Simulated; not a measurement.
# SiH3+ (quintet): correlated methods under varied settings

What do other methods and options give for SiH3+ (quintet) at this geometry, and how long do they take?

Computed with an electronic-structure code, Gaussian basis. Level: the settings change from run to run.

21 further runs of the same task are left out: 2 for a known fault of the program, 8 that didn't finish, 11 set aside as unsound or not needed.

## (1) The geometry

The geometry is a PBE0/def2-TZVP stationary point (not a proven minimum) of the parent state, kept for this charge and spin.

4 atoms, charge 1, spin multiplicity 5.

Atoms are counted from 1 here; the program's logs count them from 0.

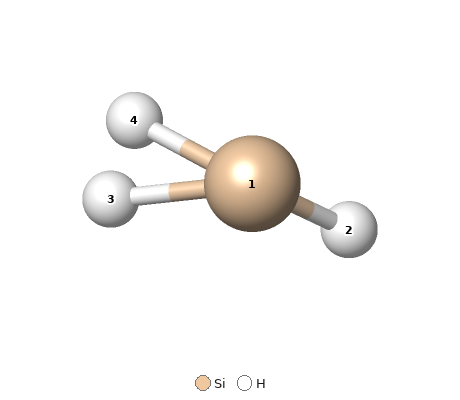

The structure; silicon light orange, hydrogen white; atoms are numbered from 1 in the order of the file.

## (2) MRCISD+Q(6,8)/cc-pVDZ

File in.yaml:

```yaml
crystal:
  periodic: [false, false, false]
  atoms:
    - {symbol: Si, position_ang: [0.000000, 0.067650, -0.078712]}
    - {symbol: H, position_ang: [0.000000, -1.225497, -0.823444]}
    - {symbol: H, position_ang: [0.439321, -0.329762, 1.508342]}
    - {symbol: H, position_ang: [-0.439321, -0.329762, 1.508342]}
basis:
  gaussian: {orbitals: cc-pVDZ, fitting: {mean_field: def2-universal-jkfit}}
total_charge: 1
magnetization: {spin_polarized: false, initial_magnetization: 4}
correlation: {method: fic_mrcisd_q, electrons: outside_noble_gas, active_space: {window: {electrons: 6, orbitals: 8}}}
accuracy: high
```

The run is started by

```bash
> dft run in.yaml --threads 1 --pin off --events-out ev --progress --plain --max-ram 2393MiB
```

What it wrote (excerpt; [...] marks lines left out):

```text
Functional definition: HF
  name "HF"
  cite "Fock, Z. Phys. 61, 126 (1930) doi:10.1007/BF01340294"
  parent pbe
[...]
182 factors; integrals over basis functions are off by at most 3.6e-1 eV
[...]
mean field -7890.04337560 eV, -289.9537459897 hartree, gradient 1.2e-8 eV, S^2 6.000000; 3 other end points of the search recorded, 0 dependent functions left out
reference -7890.04337560 eV, -289.9537459897 hartree; 10, 6 occupied and 23, 27 virtual orbitals, 182 factors
state -7890.97940049 eV, -289.9881442702 hartree
contracted CI cycle   1: correlation 0.00000000 eV, 0.0000000000 hartree, residual 7.76e0 eV
contracted CI cycle   2: correlation -1.11000231 eV, -0.0407918324 hartree, residual 1.67e0 eV
contracted CI cycle   3: correlation -1.15801444 eV, -0.0425562456 hartree, residual 3.85e-1 eV
contracted CI cycle   4: correlation -1.16073829 eV, -0.0426563453 hartree, residual 1.11e-1 eV
contracted CI cycle   5: correlation -1.16097173 eV, -0.0426649240 hartree, residual 3.22e-2 eV
contracted CI cycle   6: correlation -1.16099122 eV, -0.0426656405 hartree, residual 9.40e-3 eV
contracted CI cycle   7: correlation -1.16099276 eV, -0.0426656971 hartree, residual 2.92e-3 eV
contracted CI cycle   8: correlation -1.16099290 eV, -0.0426657022 hartree, residual 8.61e-4 eV
contracted CI cycle   9: correlation -1.16099291 eV, -0.0426657026 hartree, residual 2.50e-4 eV
contracted CI cycle  10: correlation -1.16099292 eV, -0.0426657027 hartree, residual 7.50e-5 eV
contracted CI cycle  11: correlation -1.16099292 eV, -0.0426657027 hartree, residual 2.50e-5 eV
state -7890.97940049 eV, -289.9881442702 hartree; corrected -7892.17283777 eV, -290.0320022810 hartree
Total energy: -7892.17283777 eV, -290.0320022810 hartree
```

Wall time 1.5 s (1 thread of Arm Neoverse V2, shared host).

From the report: 232 determinants; active occupations 1.96, 1.01, 1.00, 1.00, 0.99, 0.03, 0.01, 0.01.

## (3) CCSD on UHF/6-31G*

File in.yaml:

```yaml
crystal:
  periodic: [false, false, false]
  atoms:
    - {symbol: Si, position_ang: [0.000000, 0.067650, -0.078712]}
    - {symbol: H, position_ang: [0.000000, -1.225497, -0.823444]}
    - {symbol: H, position_ang: [0.439321, -0.329762, 1.508342]}
    - {symbol: H, position_ang: [-0.439321, -0.329762, 1.508342]}
basis:
  gaussian: {orbitals: "6-31G*"}
total_charge: 1
magnetization: {spin_polarized: true, initial_magnetization: 4}
correlation: {method: ccsd, electrons: all}
output: {forces: true}
```

The command is unchanged.

What it wrote (excerpt; [...] marks lines left out):

```text
Functional definition: HF
  name "HF"
  cite "Fock, Z. Phys. 61, 126 (1930) doi:10.1007/BF01340294"
  parent pbe
[...]
261 factors; integrals over basis functions are off by at most 8.3e-4 eV
[...]
mean field -7889.03528974 eV, -289.9166995178 hartree, gradient 6.1e-6 eV, S^2 6.002090; 4 other end points of the search recorded, 0 dependent functions left out
determinant -7889.03528974 eV, -289.9166995178 hartree, with singles and doubles -7890.86925977 eV, -289.9840966732 hartree
determinant -7887.57843357 eV, -289.8631610411 hartree, with singles and doubles -7889.32468378 eV, -289.9273345526 hartree
determinant -7886.99935704 eV, -289.8418803712 hartree, with singles and doubles -7888.83245262 eV, -289.9092453912 hartree
reference -7889.03528974 eV, -289.9166995178 hartree; 10, 6 occupied and 15, 19 virtual orbitals, 261 factors
second order -1.35406551 eV of doubles, -0.00000000 eV of singles
cycle   1  -1.83393730 eV  change    3.3e-5 eV  update   9.0e-4
[...]
cycle  10  -1.83390505 eV  change   -4.7e-7 eV  update   2.8e-7
[...]
Total energy: -7890.86919479 eV, -289.9840942852 hartree
Atom 0 at     0.000000     0.067650    -0.078712 Å, force     0.000000     4.801292    -3.290818 eV/Å
Atom 1 at     0.000000    -1.225497    -0.823444 Å, force     0.000000    -3.570210    -2.247169 eV/Å
Atom 2 at     0.439321    -0.329762     1.508342 Å, force    -0.666309    -0.615541     2.768994 eV/Å
Atom 3 at    -0.439321    -0.329762     1.508342 Å, force     0.666309    -0.615541     2.768994 eV/Å
Dipole moment:    -0.000000    -0.415515     0.125887 e Å
```

It took 0.99 s on 1 thread of Arm Neoverse V2, shared host.

From the report: ⟨S²⟩ of the determinant 6.002 (pure quintet: 6.00); correlation -1.8339 eV; T1 0.019; largest double amplitude 0.08.

## (4) CCSDTQ on UHF/STO-3G

in.yaml, as its differences from that of step 3:

```diff
@@ -8,6 +8,5 @@
 basis:
-  gaussian: {orbitals: "6-31G*"}
+  gaussian: {orbitals: STO-3G}
 total_charge: 1
 magnetization: {spin_polarized: true, initial_magnetization: 4}
-correlation: {method: ccsd, electrons: all}
-output: {forces: true}
+correlation: {method: ccsdtq, electrons: outside_noble_gas}
```

The command is unchanged.

What it wrote (excerpt; [...] marks lines left out):

```text
Functional definition: HF
  name "HF"
  cite "Fock, Z. Phys. 61, 126 (1930) doi:10.1007/BF01340294"
  parent pbe
[...]
181 factors; integrals over basis functions are off by at most 3.0e-8 eV
[...]
mean field -7798.04881169 eV, -286.5730081221 hartree, gradient 5.3e-7 eV, S^2 6.000063; 1 other end points of the search recorded, 0 dependent functions left out
determinant -7798.04881169 eV, -286.5730081221 hartree, with singles and doubles -7798.85540662 eV, -286.6026499393 hartree
determinant -7795.48395773 eV, -286.4787514778 hartree, with singles and doubles -7796.27623129 eV, -286.5078669942 hartree
5 core orbitals not correlated: weight in the atoms' cores, before any rotation towards them, 1.000 or more for the frozen orbitals, at most 0.000 for the correlated occupied ones
reference -7798.04881169 eV, -286.5730081221 hartree; 5, 1 occupied and 2, 6 virtual orbitals, 181 factors
second order -0.45267957 eV of doubles, -0.00000000 eV of singles
cycle   1  -0.64163665 eV  change   -1.9e-1 eV  update   4.2e-2
[...]
cycle  13  -0.81842157 eV  change    3.8e-7 eV  update   6.0e-7
Total energy: -7798.86723326 eV, -286.6030845601 hartree
```

It took 1.7 s on 1 thread of Arm Neoverse V2, shared host.

From the report: ⟨S²⟩ of the determinant 6.000 (pure quintet: 6.00); correlation -0.8184 eV; T1 0.015; largest double amplitude 0.10.

## (5) CCSD(T) on ROHF/cc-pVDZ

in.yaml, as its differences from that of step 4:

```diff
@@ -8,5 +8,6 @@
 basis:
-  gaussian: {orbitals: STO-3G}
+  gaussian: {orbitals: cc-pVDZ}
 total_charge: 1
-magnetization: {spin_polarized: true, initial_magnetization: 4}
-correlation: {method: ccsdtq, electrons: outside_noble_gas}
+magnetization: {spin_polarized: false, initial_magnetization: 4}
+correlation: {method: ccsd_t, electrons: outside_noble_gas, diis_vectors: 1}
+scf: {lower_state_search: light}
```

The command is unchanged.

What it wrote (excerpt; [...] marks lines left out):

```text
Functional definition: HF
  name "HF"
  cite "Fock, Z. Phys. 61, 126 (1930) doi:10.1007/BF01340294"
  parent pbe
[...]
315 factors; integrals over basis functions are off by at most 1.2e-3 eV
[...]
mean field -7890.04445809 eV, -289.9537857708 hartree, gradient 6.9e-6 eV, S^2 6.000000; 5 other end points of the search recorded, 0 dependent functions left out
determinant -7890.04445809 eV, -289.9537857708 hartree, with singles and doubles -7892.12553290 eV, -290.0302638591 hartree
determinant -7888.62648232 eV, -289.9016761223 hartree, with singles and doubles -7890.56159335 eV, -289.9727901408 hartree
determinant -7887.89280364 eV, -289.8747139279 hartree, with singles and doubles -7890.06365367 eV, -289.9544911951 hartree
5 core orbitals not correlated: weight in the atoms' cores, before any rotation towards them, 1.000 or more for the frozen orbitals, at most 0.000 for the correlated occupied ones
reference -7890.04445809 eV, -289.9537857708 hartree; 5, 1 occupied and 23, 27 virtual orbitals, 315 factors
second order -1.51711824 eV of doubles, -0.03706610 eV of singles
cycle   1  -2.08096653 eV  change    1.1e-4 eV  update   9.5e-4
[...]
cycle  12  -2.08099681 eV  change    3.1e-6 eV  update   7.2e-6
perturbative correction -0.04779475 eV, -0.0017564245 hartree
Total energy: -7892.17324966 eV, -290.0320174177 hartree
```

Wall time 0.6 s (1 thread of Arm Neoverse V2, shared host).

From the report: correlation -2.1288 eV; T1 0.034; largest double amplitude 0.07.

## (6) CCSDT(Q)/B on UHF/6-31G*

in.yaml, as its differences from that of step 5:

```diff
@@ -8,6 +8,6 @@
 basis:
-  gaussian: {orbitals: cc-pVDZ}
+  gaussian: {orbitals: "6-31G*"}
 total_charge: 1
-magnetization: {spin_polarized: false, initial_magnetization: 4}
-correlation: {method: ccsd_t, electrons: outside_noble_gas, diis_vectors: 1}
+magnetization: {spin_polarized: true, initial_magnetization: 4}
+correlation: {method: ccsdt_q_b, electrons: outside_noble_gas}
 scf: {lower_state_search: light}
```

Launched as before.

What it wrote (excerpt; [...] marks lines left out):

```text
Functional definition: HF
  name "HF"
  cite "Fock, Z. Phys. 61, 126 (1930) doi:10.1007/BF01340294"
  parent pbe
[...]
451 factors; integrals over basis functions are off by at most 3.3e-8 eV
[...]
mean field -7889.03532302 eV, -289.9167007408 hartree, gradient 7.3e-6 eV, S^2 6.002090; 4 other end points of the search recorded, 0 dependent functions left out
determinant -7889.03532302 eV, -289.9167007408 hartree, with singles and doubles -7890.62314563 eV, -289.9750521453 hartree
determinant -7887.57848354 eV, -289.8631628775 hartree, with singles and doubles -7889.07985671 eV, -289.9183373237 hartree
determinant -7886.99943781 eV, -289.8418833393 hartree, with singles and doubles -7888.57571297 eV, -289.8998103829 hartree
5 core orbitals not correlated: weight in the atoms' cores, before any rotation towards them, 1.000 or more for the frozen orbitals, at most 0.000 for the correlated occupied ones
reference -7889.03532302 eV, -289.9167007408 hartree; 5, 1 occupied and 15, 19 virtual orbitals, 451 factors
second order -1.10874571 eV of doubles, -0.00000000 eV of singles
cycle   1  -1.39808488 eV  change   -2.9e-1 eV  update   5.0e-2
[...]
cycle  17  -1.63573466 eV  change   -1.5e-7 eV  update   4.1e-7
perturbative correction -0.00074342 eV, -0.0000273200 hartree
Total energy: -7890.67180109 eV, -289.9768402007 hartree
```

Wall time 1.3 s (1 thread of Arm Neoverse V2, shared host).

From the report: ⟨S²⟩ of the determinant 6.002 (pure quintet: 6.00); correlation -1.6365 eV; T1 0.034; largest double amplitude 0.10.

## (7) CCSDT(Q)/6-31G

in.yaml, as its differences from that of step 6:

```diff
@@ -8,6 +8,7 @@
 basis:
-  gaussian: {orbitals: "6-31G*"}
+  gaussian: {orbitals: 6-31G}
 total_charge: 1
 magnetization: {spin_polarized: true, initial_magnetization: 4}
-correlation: {method: ccsdt_q_b, electrons: outside_noble_gas}
-scf: {lower_state_search: light}
+hamiltonian: {xc: {name: B3LYP}, pseudopotentials: {relativity: scalar}}
+correlation: {method: ccsdt_q, electrons: outside_noble_gas, diis_vectors: 2}
+output: {forces: true}
```

Same command.

What it wrote:

```text
Functional definition: B3LYP
  name "B3LYP"
  cite "Stephens, Devlin, Chabalowski & Frisch, J. Phys. Chem. 98, 11623 (1994) doi:10.1021/j100096a001"
  cite "Becke, Phys. Rev. A 38, 3098 (1988) doi:10.1103/PhysRevA.38.3098"
  cite "Lee, Yang & Parr, Phys. Rev. B 37, 785 (1988) doi:10.1103/PhysRevB.37.785"
  cite "Vosko, Wilk & Nusair, Can. J. Phys. 58, 1200 (1980) doi:10.1139/p80-159"
  parameter a0 = 0.2
  parameter ax = 0.72
  parameter ac = 0.81
  exchange = (1 - a0 - ax)*slater_x + ax*b88_x + a0*exact_x
  correlation = (1 - ac)*vwn_rpa_c + ac*lyp_c
406 factors; integrals over basis functions are off by at most 3.2e-8 eV
mean field evaluation 1: about -7918.2194 eV, gradient 6.1e0 eV
mean field evaluation 2: about -7918.2191 eV, gradient 6.0e0 eV
mean field evaluation 4: about -7918.6309 eV, gradient 9.8e-1 eV
mean field evaluation 8: about -7918.6441 eV, gradient 1.5e-2 eV
mean field evaluation 16: about -7918.6441 eV, gradient 4.1e-6 eV
mean field -7918.64412987 eV, -291.0048043231 hartree, gradient 4.1e-6 eV, S^2 6.001236; 0 other end points of the search recorded, 0 dependent functions left out
5 core orbitals not correlated: weight in the atoms' cores, before any rotation towards them, 1.000 or more for the frozen orbitals, at most 0.000 for the correlated occupied ones
reference -7902.61853022 eV, -290.4158743983 hartree; 5, 1 occupied and 9, 13 virtual orbitals, 406 factors
second order -0.81068490 eV of doubles, -0.11709041 eV of singles
cycle   1  -1.18922665 eV  change   -2.6e-1 eV  update   5.6e-2
cycle   2  -1.36239429 eV  change   -1.7e-1 eV  update   2.7e-2
cycle   3  -1.36921057 eV  change   -6.8e-3 eV  update   6.5e-3
cycle   4  -1.37386975 eV  change   -4.7e-3 eV  update   3.0e-3
cycle   5  -1.37433559 eV  change   -4.7e-4 eV  update   1.9e-3
cycle   6  -1.37453336 eV  change   -2.0e-4 eV  update   1.4e-3
cycle   7  -1.37442607 eV  change    1.1e-4 eV  update   7.3e-4
cycle   8  -1.37447596 eV  change   -5.0e-5 eV  update   4.0e-4
cycle   9  -1.37442807 eV  change    4.8e-5 eV  update   2.1e-4
cycle  10  -1.37439893 eV  change    2.9e-5 eV  update   1.2e-4
cycle  11  -1.37434733 eV  change    5.2e-5 eV  update   8.3e-5
cycle  12  -1.37431304 eV  change    3.4e-5 eV  update   5.1e-5
cycle  13  -1.37430122 eV  change    1.2e-5 eV  update   3.0e-5
cycle  14  -1.37429802 eV  change    3.2e-6 eV  update   2.2e-5
cycle  15  -1.37429682 eV  change    1.2e-6 eV  update   1.6e-5
cycle  16  -1.37429891 eV  change   -2.1e-6 eV  update   1.1e-5
cycle  17  -1.37430061 eV  change   -1.7e-6 eV  update   7.8e-6
cycle  18  -1.37430169 eV  change   -1.1e-6 eV  update   4.6e-6
cycle  19  -1.37430158 eV  change    1.1e-7 eV  update   2.6e-6
cycle  20  -1.37430145 eV  change    1.3e-7 eV  update   1.8e-6
cycle  21  -1.37430126 eV  change    1.8e-7 eV  update   1.2e-6
cycle  22  -1.37430129 eV  change   -2.4e-8 eV  update   7.8e-7
cycle  23  -1.37430132 eV  change   -3.1e-8 eV  update   6.2e-7
perturbative correction -0.00006646 eV, -0.0000024425 hartree
the calculation of the forces begins
Total energy: -7903.99289800 eV, -290.4663814827 hartree
Relativity: scalar
Atom 0 at     0.000000     0.067650    -0.078712 Å, force     0.000000     5.672781    -4.391290 eV/Å
Atom 1 at     0.000000    -1.225497    -0.823444 Å, force     0.000000    -4.137898    -2.669132 eV/Å
Atom 2 at     0.439321    -0.329762     1.508342 Å, force    -0.568012    -0.767441     3.530211 eV/Å
Atom 3 at    -0.439321    -0.329762     1.508342 Å, force     0.568012    -0.767441     3.530211 eV/Å
Dipole moment:    -0.000000    -0.396763     0.056098 e Å
```

It took 3.6 s on 1 thread of Arm Neoverse V2, shared host.

From the report: ⟨S²⟩ of the determinant 6.001 (pure quintet: 6.00); correlation -1.3744 eV; T1 0.039; largest double amplitude 0.11. The orbitals are Kohn-Sham ones, so correlation energy and T1 don't compare with those on Hartree-Fock orbitals.

## (8) The runs in one table

Where basis and cores are those of an earlier FCI/cc-pVDZ run (-7892.1973 eV), and the state is the same kind, the miss against it is given.

```
                                             level         correlated  functions  energy (eV)  from FCI (meV)    time
                             MRCISD+Q(6,8)/cc-pVDZ  outside noble gas         33   -7892.1728            24.4   1.5 s
                                CCSD on UHF/6-31G*                all         25   -7890.8692                  0.99 s
                              CCSDTQ on UHF/STO-3G  outside noble gas         12   -7798.8672                   1.7 s
                           CCSD(T) on ROHF/cc-pVDZ  outside noble gas         33   -7892.1732            24.0   0.6 s
                          CCSDT(Q)/B on UHF/6-31G*  outside noble gas         25   -7890.6718                   1.3 s
CCSDT(Q)/6-31G (on B3LYP orbitals, relativity set)  outside noble gas         19   -7903.9929                   3.6 s
```

## (9) Outcome

| quantity | value |
| --- | --- |
| runs | 6 |
| quickest | CCSD(T) on ROHF/cc-pVDZ, 0.6 s |
| slowest | CCSDT(Q)/6-31G (on B3LYP orbitals, relativity set), 3.6 s |

In words: Total energies in different bases, with other cores or another treatment of relativity can't be set against each other. CCSDT(Q)/6-31G (on B3LYP orbitals, relativity set) took 6 times as long as CCSD(T) on ROHF/cc-pVDZ; the jobs differ in more than the method. Among the correlated runs with a miss given, it spans +24 to +24 meV.
